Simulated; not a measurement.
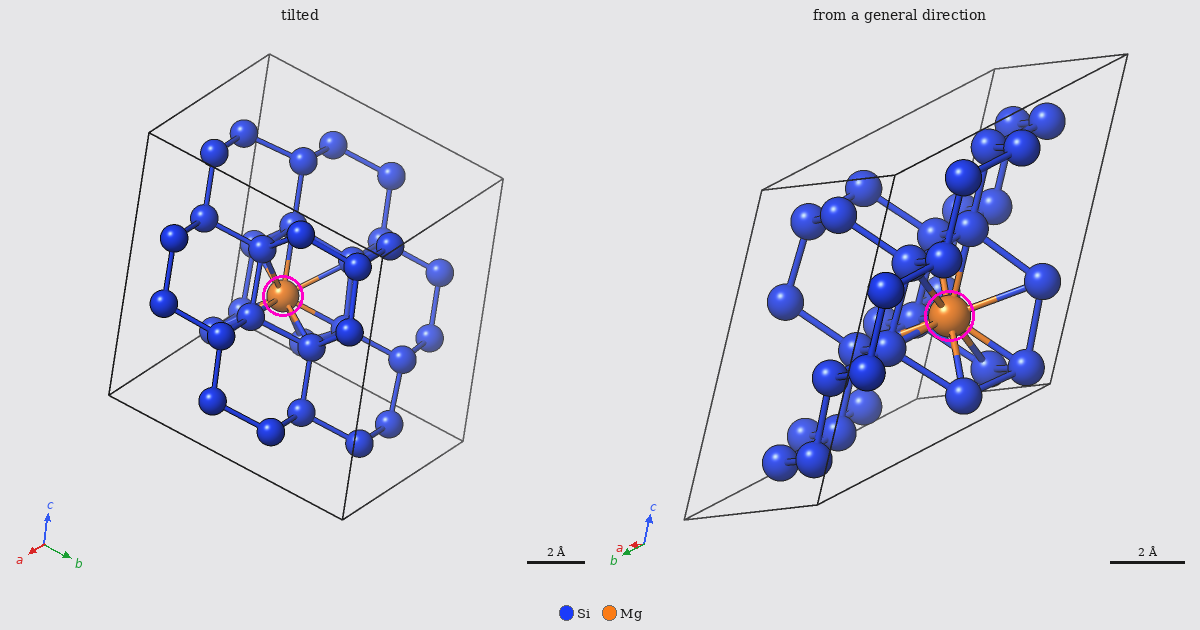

View slightly off an axis and from a general direction, drawn as a ball-and-stick model. The lines enclose the supercell; boundary atoms appear with their images. The host is Si, in a cell of 32 sites, and the cell carries a charge of +1. A ring marks the defect's site.

Q: Describe the defect.

A: An interstitial magnesium atom. It is bonded to ten Si at about 2.5 to 2.8 Å.

Level of theory and settings: unnamed code, DFT PBE, scalar-relativistic, plane waves, PAW, a plane-wave cutoff of 420 eV, 2×2×2 k-mesh, Gaussian smearing of 0.01 eV, collinear spins.

Q: Is a magnetic moment found?

A: Yes, a net moment of 0.5 μB per cell in this solution, though bands are partly filled on the k-mesh, so it needn't be a moment of the defect.

The atoms were relaxed in the host's cell with the program, DFT PBE, scalar-relativistic, plane waves, PAW.

Time and hardware: the PBE relaxation behind this (33 atoms in its input) needed 47 s (wall time) on 4 threads of Intel Xeon 6975P-C (Granite Rapids), with a peak memory of 1.8 GiB. The machine was shared, and the program was a development build.
